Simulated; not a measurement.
# BrGeH₃O: a spread of methods and bases

Aim: run BrGeH₃O under a spread of inputs, and see what each costs and gives.

Computed with an electronic-structure code, Gaussian basis. Level: the settings change from run to run.

## (1) The molecule

The structure was relaxed beforehand with PBE0-D4 in a triple-zeta def2 set.

SMILES `[OH][GeH2][Br]`, 6 atoms, charge 0, spin multiplicity 1.

Atoms are counted from 1 here; the program's logs count them from 0.

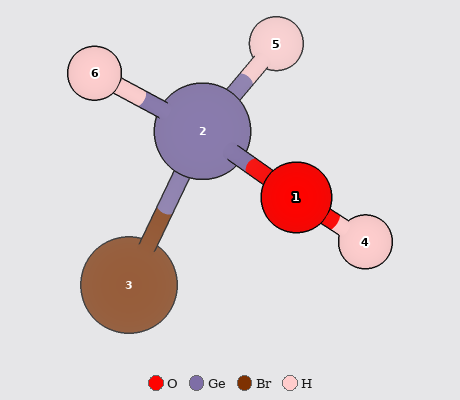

The structure; oxygen red, germanium purple, bromine brown, hydrogen pink; atoms are numbered from 1 in the order of the file.

## (2) PBE0/ANO-RCC-VTZP

This run has multiplicity 3, high accuracy, the search for lower states set to full.

in.yaml

```yaml
crystal:
  periodic: [false, false, false]
  atoms:
    - {symbol: O, position_ang: [-0.529645, -1.324065, 0.112665]}
    - {symbol: Ge, position_ang: [0.367977, 0.196573, 0.141648]}
    - {symbol: Br, position_ang: [-1.112881, 1.955779, -0.082970]}
    - {symbol: H, position_ang: [-1.031331, -1.450786, -0.696477]}
    - {symbol: H, position_ang: [1.335884, 0.296042, -1.045173]}
    - {symbol: H, position_ang: [1.012097, 0.262456, 1.524007]}
basis:
  gaussian: {orbitals: ANO-RCC-VTZP}
magnetization: {spin_polarized: true, initial_magnetization: 2}
hamiltonian: {xc: {name: PBE0}}
accuracy: high
scf: {lower_state_search: full}
```

On the command line:

```sh
dft run in.yaml --threads 2 --pin off --events-out ev --progress --plain --max-ram 4352MiB
```

The log of the run, shortened:

```text
Functional definition: PBE0
  name "PBE0"
  cite "Adamo & Barone, J. Chem. Phys. 110, 6158 (1999) doi:10.1063/1.478522"
  cite "Perdew, Burke & Ernzerhof, Phys. Rev. Lett. 77, 3865 (1996) doi:10.1103/PhysRevLett.77.3865"
  parent pbe
[...]
2903 factors; integrals over basis functions are off by at most 4.1e-9 eV
[...]
mean field -130109.49988420 eV, -4781.4359293577 hartree, gradient 8.7e-8 eV, S^2 2.006657; 13 other end points of the search recorded, 0 dependent functions left out
reference -130109.49988823 eV, -4781.4359295058 hartree; 40, 38 occupied and 118, 120 virtual orbitals, 2903 factors
Total energy: -130109.49988823 eV, -4781.4359295058 hartree
Relativity: scalar
```

It took 2 min on 2 threads of AMD EPYC 9B45, shared host; peak memory 1.3 GiB.

⟨S²⟩ 2.007.

## (3) B2PLYP/6-31G*

Set apart from the defaults: coordinates scaled by 1.05.

in.yaml

```yaml
crystal:
  periodic: [false, false, false]
  atoms:
    - {symbol: O, position_ang: [-0.556127, -1.390268, 0.118298]}
    - {symbol: Ge, position_ang: [0.386376, 0.206402, 0.148731]}
    - {symbol: Br, position_ang: [-1.168525, 2.053568, -0.087119]}
    - {symbol: H, position_ang: [-1.082898, -1.523325, -0.731300]}
    - {symbol: H, position_ang: [1.402678, 0.310844, -1.097432]}
    - {symbol: H, position_ang: [1.062701, 0.275578, 1.600208]}
basis:
  gaussian: {orbitals: "6-31G*"}
hamiltonian: {xc: {name: B2PLYP}}
output: {forces: true}
```

The command is unchanged.

The log of the run, shortened:

```text
Functional definition: B2PLYP
  name "B2PLYP"
  cite "Grimme, J. Chem. Phys. 124, 034108 (2006) doi:10.1063/1.2148954"
  cite "Becke, Phys. Rev. A 38, 3098 (1988) doi:10.1103/PhysRevA.38.3098"
  cite "Lee, Yang & Parr, Phys. Rev. B 37, 785 (1988) doi:10.1103/PhysRevB.37.785"
[...]
862 factors; integrals over basis functions are off by at most 5.2e-4 eV
[...]
mean field -128616.88107956 eV, -4726.5832000208 hartree, gradient 4.2e-6 eV, S^2 0.000000; 0 other end points of the search recorded, 0 dependent functions left out
19 core orbitals not correlated: weight in the atoms' cores, before any rotation towards them, 1.000 or more for the frozen orbitals, at most 0.000 for the correlated occupied ones
reference -128616.88122393 eV, -4726.5832053261 hartree; 20, 20 occupied and 52, 52 virtual orbitals, 862 factors
second order -22.91144388 eV of doubles, -0.00000000 eV of singles
[...]
Total energy: -128623.06731378 eV, -4726.8105399350 hartree
Atom 0 at    -0.556127    -1.390268     0.118298 Å, force    -0.012316     0.988414    -1.102182 eV/Å
Atom 1 at     0.386376     0.206402     0.148731 Å, force    -0.459062    -0.561049    -0.151366 eV/Å
Atom 2 at    -1.168525     2.053568    -0.087119 Å, force     0.703693    -0.780065     0.113055 eV/Å
Atom 3 at    -1.082898    -1.523325    -0.731300 Å, force     0.942349     0.432138     1.308756 eV/Å
Atom 4 at     1.402678     0.310844    -1.097432 Å, force    -0.670024    -0.023761     0.827408 eV/Å
Atom 5 at     1.062701     0.275578     1.600208 Å, force    -0.504640    -0.055677    -0.995672 eV/Å
Dipole moment:     0.310043    -0.188599    -0.219152 e Å
```

Run time: 2.2 s. Hardware: 2 threads of AMD EPYC 9B45, shared host.

Largest force 1.670 eV/Å, dipole 2.04 D.

## (4) SPW92/x2c-TZVPPall

Options: unrestricted orbitals, atoms shaken by 0.03 Å.

in.yaml

```yaml
crystal:
  periodic: [false, false, false]
  atoms:
    - {symbol: O, position_ang: [-0.534763, -1.313910, 0.067580]}
    - {symbol: Ge, position_ang: [0.323462, 0.213729, 0.104064]}
    - {symbol: Br, position_ang: [-1.072477, 1.970717, -0.089365]}
    - {symbol: H, position_ang: [-1.050013, -1.457208, -0.682265]}
    - {symbol: H, position_ang: [1.343834, 0.250486, -0.990179]}
    - {symbol: H, position_ang: [1.006326, 0.248244, 1.509177]}
basis:
  gaussian: {orbitals: x2c-TZVPPall}
magnetization: {spin_polarized: true, initial_magnetization: 0}
hamiltonian: {xc: {name: SPW92}}
output: {forces: true}
```

The command is unchanged.

The log of the run, shortened:

```text
Functional definition: SPW92
  name "SPW92"
  cite "Dirac, Proc. Camb. Phil. Soc. 26, 376 (1930) doi:10.1017/S0305004100016108"
  cite "Slater, Phys. Rev. 81, 385 (1951) doi:10.1103/PhysRev.81.385"
  cite "Perdew & Wang, Phys. Rev. B 45, 13244 (1992) doi:10.1103/PhysRevB.45.13244"
[...]
1086 factors; their error is unknown
[...]
mean field -129925.41879029 eV, -4774.6710739312 hartree, gradient 1.9e-5 eV, S^2 0.000000; 0 other end points of the search recorded, 0 dependent functions left out
[...]
reference -129925.41882139 eV, -4774.6710750742 hartree; 39, 39 occupied and 130, 130 virtual orbitals, 1086 factors
Total energy: -129925.41882139 eV, -4774.6710750742 hartree
Relativity: scalar
Atom 0 at    -0.534763    -1.313910     0.067580 Å, force     1.405072     0.269604     2.467113 eV/Å
Atom 1 at     0.323462     0.213729     0.104064 Å, force     0.601997    -0.301140     1.106971 eV/Å
Atom 2 at    -1.072477     1.970717    -0.089365 Å, force    -0.331317     0.333806    -0.095033 eV/Å
Atom 3 at    -1.050013    -1.457208    -0.682265 Å, force    -1.633171    -0.417804    -2.431144 eV/Å
Atom 4 at     1.343834     0.250486    -0.990179 Å, force     0.323542     0.131063    -0.623101 eV/Å
Atom 5 at     1.006326     0.248244     1.509177 Å, force    -0.366122    -0.015529    -0.424806 eV/Å
Dipole moment:     0.132261    -0.078372    -0.213122 e Å
```

Wall time 1.1 s (2 threads of AMD EPYC 9B45, shared host); peak memory 0.25 GiB.

Largest force 2.958 eV/Å, dipole 1.26 D, ⟨S²⟩ 0.000.

## (5) r2SCAN/x2c-TZVPPall

Options: density fitting with cc-pVTZ-jkfit, D3(BJ) dispersion.

in.yaml

```yaml
crystal:
  periodic: [false, false, false]
  atoms:
    - {symbol: O, position_ang: [-0.529645, -1.324065, 0.112665]}
    - {symbol: Ge, position_ang: [0.367977, 0.196573, 0.141648]}
    - {symbol: Br, position_ang: [-1.112881, 1.955779, -0.082970]}
    - {symbol: H, position_ang: [-1.031331, -1.450786, -0.696477]}
    - {symbol: H, position_ang: [1.335884, 0.296042, -1.045173]}
    - {symbol: H, position_ang: [1.012097, 0.262456, 1.524007]}
basis:
  gaussian: {orbitals: x2c-TZVPPall, fitting: {mean_field: cc-pVTZ-jkfit}}
hamiltonian: {xc: {name: r2SCAN}, dispersion: d3bj}
```

Same command.

The log of the run, shortened:

```text
Warning: the engine holds no damping parameters fitted to this dispersion correction and functional, so the run takes those fitted to r2scan beside the three-body term, which d3bj leaves out (hamiltonian.dispersion, under Limitations)
Functional definition: r2SCAN
  name "r2SCAN"
  cite "Furness, Kaplan, Ning, Perdew & Sun, J. Phys. Chem. Lett. 11, 8208 (2020) doi:10.1021/acs.jpclett.0c02405"
  cite "Furness, Kaplan, Ning, Perdew & Sun, J. Phys. Chem. Lett. 11, 9248 (2020) doi:10.1021/acs.jpclett.0c03077"
  parent r2scan
[...]
583 factors; integrals over basis functions are off by at most 7.3e-1 eV
[...]
mean field -130129.98153726 eV, -4782.1886162248 hartree, gradient 4.8e-5 eV, S^2 0.000000; 0 other end points of the search recorded, 0 dependent functions left out
reference -130129.98154694 eV, -4782.1886165806 hartree; 39, 39 occupied and 130, 130 virtual orbitals, 583 factors
Total energy: -130130.01164938 eV, -4782.1897228248 hartree
Relativity: scalar
```

Wall time 1.4 s (2 threads of AMD EPYC 9B45, shared host).

## (6) B3LYP5/cc-pVDZ

This run has coordinates scaled by 0.92, density fitting with cc-pVTZ-jkfit.

in.yaml

```yaml
crystal:
  periodic: [false, false, false]
  atoms:
    - {symbol: O, position_ang: [-0.487273, -1.218139, 0.103652]}
    - {symbol: Ge, position_ang: [0.338539, 0.180847, 0.130316]}
    - {symbol: Br, position_ang: [-1.023850, 1.799316, -0.076333]}
    - {symbol: H, position_ang: [-0.948825, -1.334723, -0.640758]}
    - {symbol: H, position_ang: [1.229013, 0.272359, -0.961560]}
    - {symbol: H, position_ang: [0.931129, 0.241459, 1.402087]}
basis:
  gaussian: {orbitals: cc-pVDZ, fitting: {mean_field: cc-pVTZ-jkfit}}
hamiltonian: {xc: {name: B3LYP5}}
output: {forces: true}
```

Same command.

The log of the run, shortened:

```text
Functional definition: B3LYP5
  name "B3LYP5"
  cite "Stephens, Devlin, Chabalowski & Frisch, J. Phys. Chem. 98, 11623 (1994) doi:10.1021/j100096a001"
  cite "Becke, Phys. Rev. A 38, 3098 (1988) doi:10.1103/PhysRevA.38.3098"
  cite "Lee, Yang & Parr, Phys. Rev. B 37, 785 (1988) doi:10.1103/PhysRevB.37.785"
  cite "Vosko, Wilk & Nusair, Can. J. Phys. 58, 1200 (1980) doi:10.1139/p80-159"
[...]
583 factors; integrals over basis functions are off by at most 9.0e-2 eV
[...]
mean field -128652.58336210 eV, -4727.8952347040 hartree, gradient 2.1e-5 eV, S^2 0.000000; 0 other end points of the search recorded, 0 dependent functions left out
[...]
reference -128652.58356948 eV, -4727.8952423252 hartree; 39, 39 occupied and 44, 44 virtual orbitals, 583 factors
Total energy: -128652.58356948 eV, -4727.8952423252 hartree
Atom 0 at    -0.487273    -1.218139     0.103652 Å, force    -0.450224    -4.917441     4.351542 eV/Å
Atom 1 at     0.338539     0.180847     0.130316 Å, force     3.172103     2.141458     0.314423 eV/Å
Atom 2 at    -1.023850     1.799316    -0.076333 Å, force    -2.954232     3.629594    -0.442694 eV/Å
Atom 3 at    -0.948825    -1.334723    -0.640758 Å, force    -3.150415    -1.182275    -4.687351 eV/Å
Atom 4 at     1.229013     0.272359    -0.961560 Å, force     1.994265     0.191731    -2.278860 eV/Å
Atom 5 at     0.931129     0.241459     1.402087 Å, force     1.388504     0.136933     2.742939 eV/Å
Dipole moment:     0.117976    -0.119990    -0.208502 e Å
```

It took 0.55 s on 2 threads of AMD EPYC 9B45, shared host.

Largest force 6.582 eV/Å, dipole 1.29 D.

## (7) wB97/aug-pcseg-2

Options: multiplicity 3, atoms shaken by 0.15 Å.

in.yaml

```yaml
crystal:
  periodic: [false, false, false]
  atoms:
    - {symbol: O, position_ang: [-0.531454, -1.318750, -0.011984]}
    - {symbol: Ge, position_ang: [0.462944, 0.074386, -0.082444]}
    - {symbol: Br, position_ang: [-1.121635, 2.009392, -0.079094]}
    - {symbol: H, position_ang: [-0.874105, -1.570227, -0.806306]}
    - {symbol: H, position_ang: [1.471323, 0.469250, -1.099233]}
    - {symbol: H, position_ang: [0.917921, 0.255844, 1.365097]}
basis:
  gaussian: {orbitals: aug-pcseg-2}
magnetization: {spin_polarized: true, initial_magnetization: 2}
hamiltonian: {xc: {name: wB97}}
```

The command is unchanged.

The log of the run, shortened:

```text
Functional definition: wB97
  name "wB97"
  cite "Chai & Head-Gordon, J. Chem. Phys. 128, 084106 (2008) doi:10.1063/1.2834918"
  cite "Becke, J. Chem. Phys. 107, 8554 (1997) doi:10.1063/1.475007"
[...]
  # The coefficients of nought are those of the uniform gas.
[...]
      + integral(e_c_pw_opposite_spin*poly(b97_u_opposite, 1, cos1, cos2, cos3, cos4))
1239 factors; their error is unknown
550 factors; integrals over basis functions are off by at most 4.0e-5 eV
[...]
mean field -128667.79146729 eV, -4728.4541222616 hartree, gradient 9.5e-6 eV, S^2 2.005513; 6 other end points of the search recorded, 0 dependent functions left out
reference -128667.79146466 eV, -4728.4541221649 hartree; 40, 38 occupied and 193, 195 virtual orbitals, 1239 factors
Total energy: -128667.79146466 eV, -4728.4541221649 hartree
```

Wall time 27 s (2 threads of AMD EPYC 9B45, shared host); peak memory 1.3 GiB.

⟨S²⟩ 2.006.

## (8) wPBEh/cc-pVTZ-DK

Set apart from the defaults: atoms shaken by 0.08 Å, a grid of angular degree 23, high accuracy.

in.yaml

```yaml
crystal:
  periodic: [false, false, false]
  atoms:
    - {symbol: O, position_ang: [-0.423861, -1.372955, 0.049961]}
    - {symbol: Ge, position_ang: [0.243138, 0.215615, 0.149311]}
    - {symbol: Br, position_ang: [-1.121592, 1.917827, -0.125905]}
    - {symbol: H, position_ang: [-1.018119, -1.505958, -0.731801]}
    - {symbol: H, position_ang: [1.322501, 0.244970, -1.046029]}
    - {symbol: H, position_ang: [1.000326, 0.288779, 1.615568]}
basis:
  gaussian: {orbitals: cc-pVTZ-DK, final_grid: {core_spheres: 8, valence_spheres: 7, degree: 23}}
hamiltonian: {xc: {name: wPBEh}}
accuracy: high
```

Same command.

The log of the run, shortened:

```text
Functional definition: wPBEh
  name "wPBEh"
  cite "Heyd, Scuseria & Ernzerhof, J. Chem. Phys. 118, 8207 (2003) doi:10.1063/1.1564060"
  cite "Krukau, Vydrov, Izmaylov & Scuseria, J. Chem. Phys. 125, 224106 (2006) doi:10.1063/1.2404663"
  cite "Heyd & Scuseria, J. Chem. Phys. 120, 7274 (2004) doi:10.1063/1.1668634"
  cite "Ernzerhof & Perdew, J. Chem. Phys. 109, 3313 (1998) doi:10.1063/1.476928"
  cite "Perdew, Burke & Ernzerhof, Phys. Rev. Lett. 77, 3865 (1996) doi:10.1103/PhysRevLett.77.3865"
  parent pbe
[...]
2538 factors; integrals over basis functions are off by at most 4.6e-9 eV
93 factors; integrals over basis functions are off by at most 1.9e-9 eV
[...]
mean field -130114.56407928 eV, -4781.6220350943 hartree, gradient 2.7e-8 eV, S^2 0.000000; 0 other end points of the search recorded, 0 dependent functions left out
reference -130114.56408208 eV, -4781.6220351974 hartree; 39, 39 occupied and 119, 119 virtual orbitals, 2538 factors
Total energy: -130114.56408208 eV, -4781.6220351974 hartree
Relativity: scalar
```

It took 3.2 s on 2 threads of AMD EPYC 9B45, shared host; peak memory 0.74 GiB.

## (9) BLYP/6-31G

Set apart from the defaults: charge +1, multiplicity 2, a grid of angular degree 47.

in.yaml

```yaml
crystal:
  periodic: [false, false, false]
  atoms:
    - {symbol: O, position_ang: [-0.529645, -1.324065, 0.112665]}
    - {symbol: Ge, position_ang: [0.367977, 0.196573, 0.141648]}
    - {symbol: Br, position_ang: [-1.112881, 1.955779, -0.082970]}
    - {symbol: H, position_ang: [-1.031331, -1.450786, -0.696477]}
    - {symbol: H, position_ang: [1.335884, 0.296042, -1.045173]}
    - {symbol: H, position_ang: [1.012097, 0.262456, 1.524007]}
basis:
  gaussian: {orbitals: 6-31G, final_grid: {core_spheres: 20, valence_spheres: 16, degree: 47}}
total_charge: 1
magnetization: {spin_polarized: true, initial_magnetization: 1}
hamiltonian: {xc: {name: BLYP}}
output: {forces: true}
```

Launched as before.

The log of the run, shortened:

```text
Functional definition: BLYP
  name "BLYP"
  cite "Becke, Phys. Rev. A 38, 3098 (1988) doi:10.1103/PhysRevA.38.3098"
  cite "Lee, Yang & Parr, Phys. Rev. B 37, 785 (1988) doi:10.1103/PhysRevB.37.785"
[...]
900 factors; their error is unknown
[...]
mean field -128632.73498906 eV, -4727.1658204485 hartree, gradient 6.5e-6 eV, S^2 0.752210; 5 other end points of the search recorded, 0 dependent functions left out
[...]
reference -128632.73529258 eV, -4727.1658316026 hartree; 39, 38 occupied and 34, 35 virtual orbitals, 900 factors
Total energy: -128632.73529258 eV, -4727.1658316026 hartree
Atom 0 at    -0.529645    -1.324065     0.112665 Å, force     0.334436    -0.675125     0.591649 eV/Å
Atom 1 at     0.367977     0.196573     0.141648 Å, force     1.721417    -0.022382     1.100286 eV/Å
Atom 2 at    -1.112881     1.955779    -0.082970 Å, force    -1.052990     1.478811    -0.254866 eV/Å
Atom 3 at    -1.031331    -1.450786    -0.696477 Å, force    -1.335463    -0.949457    -1.196433 eV/Å
Atom 4 at     1.335884     0.296042    -1.045173 Å, force     0.231575     0.048495    -0.477462 eV/Å
Atom 5 at     1.012097     0.262456     1.524007 Å, force     0.101025     0.119658     0.236826 eV/Å
Dipole moment:     0.306612    -0.224717    -0.301643 e Å
```

Run time: 2.3 s. Hardware: 2 threads of AMD EPYC 9B45, shared host.

Largest force 2.043 eV/Å, ⟨S²⟩ 0.752.

## (10) revPBE/ANO-RCC-VTZP

Options: atoms shaken by 0.03 Å, density fitting with def2-universal-jkfit, a point charge of -1.00 e beside it, D4 dispersion.

in.yaml

```yaml
crystal:
  periodic: [false, false, false]
  atoms:
    - {symbol: O, position_ang: [-0.472175, -1.328696, 0.096384]}
    - {symbol: Ge, position_ang: [0.401608, 0.176929, 0.181208]}
    - {symbol: Br, position_ang: [-1.123092, 1.985524, -0.092912]}
    - {symbol: H, position_ang: [-1.035122, -1.478382, -0.643502]}
    - {symbol: H, position_ang: [1.394020, 0.331276, -1.101922]}
    - {symbol: H, position_ang: [1.004144, 0.229770, 1.535922]}
basis:
  gaussian: {orbitals: ANO-RCC-VTZP, fitting: {mean_field: def2-universal-jkfit}, point_charges: [{charge: -1.00, position_ang: [5.339, -0.515, 0.177]}]}
hamiltonian: {xc: {name: revPBE}, dispersion: d4}
```

Launched as before.

The log of the run:

```text
Functional definition: revPBE
  name "revPBE"
  cite "Zhang & Yang, Phys. Rev. Lett. 80, 890 (1998) doi:10.1103/PhysRevLett.80.890"
  cite "Perdew, Burke & Ernzerhof, Phys. Rev. Lett. 77, 3865 (1996) doi:10.1103/PhysRevLett.77.3865"
  parameter kappa = 1.245
  parameter beta = 0.06672455060314922
  exchange = pbe_x(kappa = kappa, mu = beta*pi^2/3)
  correlation = pbe_c(beta = beta)
663 factors; integrals over basis functions are off by at most 6.1e-1 eV
mean field evaluation 1: about -130117.3097 eV, gradient 6.6e1 eV
mean field evaluation 2: about -130048.6618 eV, gradient 1.8e2 eV
mean field evaluation 4: about -130123.6696 eV, gradient 1.7e1 eV
mean field evaluation 8: about -130124.1230 eV, gradient 1.0e-1 eV
mean field evaluation 16: about -130124.1260 eV, gradient 9.4e-6 eV
mean field -130124.12595159 eV, -4781.9734274205 hartree, gradient 9.4e-6 eV, S^2 0.000000; 0 other end points of the search recorded, 0 dependent functions left out
reference -130124.12603997 eV, -4781.9734306685 hartree; 39, 39 occupied and 119, 119 virtual orbitals, 663 factors
Total energy: -130124.42430165 eV, -4781.9843915831 hartree
Relativity: scalar
```

Run time: 1.4 s. Hardware: 2 threads of AMD EPYC 9B45, shared host.

## (11) The runs in one table

```tsv
level	charge	multiplicity	geometry	functions	energy (eV)	time
PBE0/ANO-RCC-VTZP	0	3	relaxed	158	-130109.500	2 min
B2PLYP/6-31G*	0	1	scaled	91	-128623.067	2.2 s
SPW92/x2c-TZVPPall	0	1	shaken	169	-129925.419	1.1 s
r2SCAN/x2c-TZVPPall	0	1	relaxed	169	-130130.012	1.4 s
B3LYP5/cc-pVDZ	0	1	scaled	83	-128652.584	0.55 s
wB97/aug-pcseg-2	0	3	shaken	233	-128667.791	27 s
wPBEh/cc-pVTZ-DK	0	1	shaken	158	-130114.564	3.2 s
BLYP/6-31G	1	2	relaxed	73	-128632.735	2.3 s
revPBE/ANO-RCC-VTZP	0	1	shaken, point charge	158	-130124.424	1.4 s
```

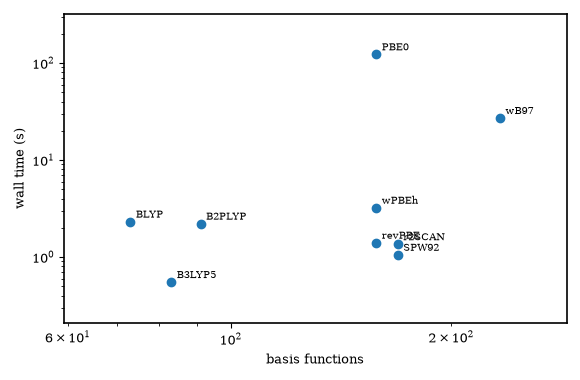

Wall time against the number of basis functions (shared host).

## (12) Results

```
quantity                     value
    runs                         9
quickest    B3LYP5/cc-pVDZ, 0.55 s
 slowest  PBE0/ANO-RCC-VTZP, 2 min
```

In words: The runs differ in state or geometry as well as level, so their energies can't be set against each other. Run time spans a factor of 223, from B3LYP5/cc-pVDZ to PBE0/ANO-RCC-VTZP. The jobs differ in tasks and options as well as level.
